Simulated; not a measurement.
# Neighbours in SrGaSiH, shell by shell

SrGaSiH, trigonal, space group P3m1 (No. 156), a = 4.110 Å and c = 4.769 Å. Cell and atoms were relaxed with LDA.

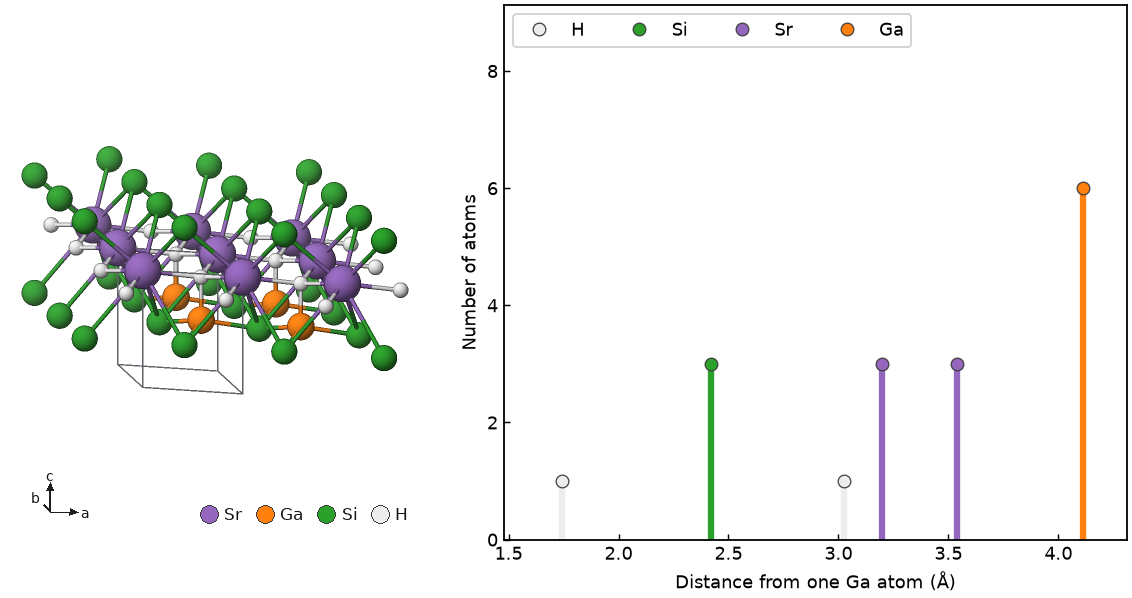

Counting outward from one Ga, the atoms come in shells: 1 H at 1.74 Å, 3 Si at 2.42 Å, 1 H at 3.03 Å and 3 Sr at 3.20 Å. These are the distances at which a pair distribution function of the crystal peaks. The nearest other Ga atoms lie 4.11 Å away, 2.36 times as far as the first shell.

| distance (Å) | element | atoms |
| --- | --- | --- |
| 1.742 | H | 1 |
| 2.422 | Si | 3 |
| 3.027 | H | 1 |
| 3.197 | Sr | 3 |
| 3.539 | Sr | 3 |
| 4.110 | Ga | 6 |

Measured cost: 9.9 s on 4 threads of Arm Neoverse V2, shared host (cell relaxation, LDA, SrGaSiH, 4 atoms, k-mesh 12×12×8, cutoff 420 eV).
